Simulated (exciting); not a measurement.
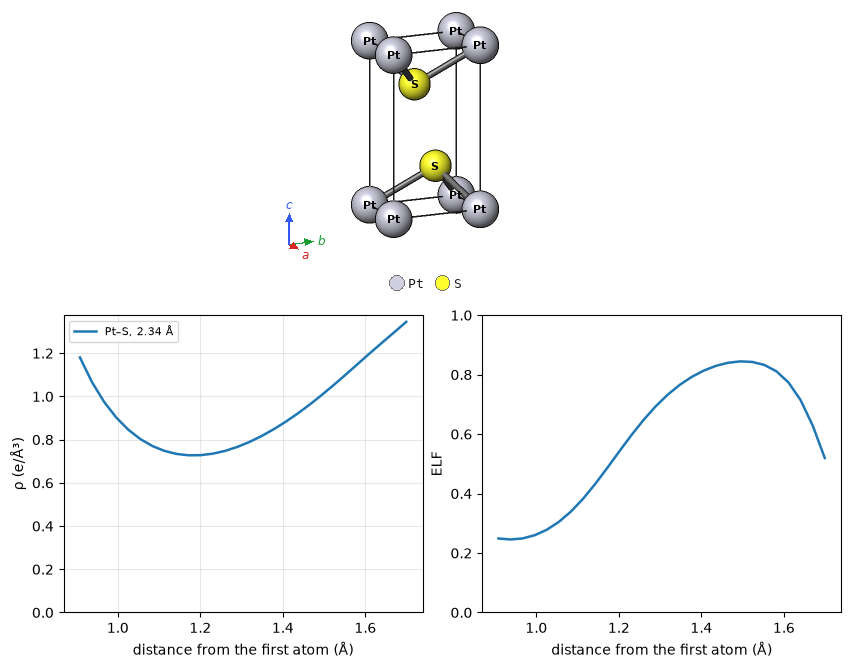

PtS2. Total electron density and electron localisation function along straight lines between neighbouring atoms. The curves leave out the atomic cores. The structure is drawn too.

Space group P-3m1.

Method: Kohn-Sham DFT of a periodic cell, PW91 with TS, spin-orbit coupling, all-electron LAPW+lo, shipped species files (exciting sodium).

**What can be read from the curves?**

Pt–S (2.34 Å): the density is about 0.73 e/Å³ at the midpoint; the ELF peaks at about 0.85 in the valence shell of S, 0.8 Å from its nucleus, and is about 0.50 at the midpoint.

The exciting run behind this (3 atoms in its input) took 5.1 min on one thread of Intel Xeon Platinum 8488C (Sapphire Rapids). Launch command: `OMP_NUM_THREADS=1 exciting_smp`. The host was shared with other jobs, which can slow a run.
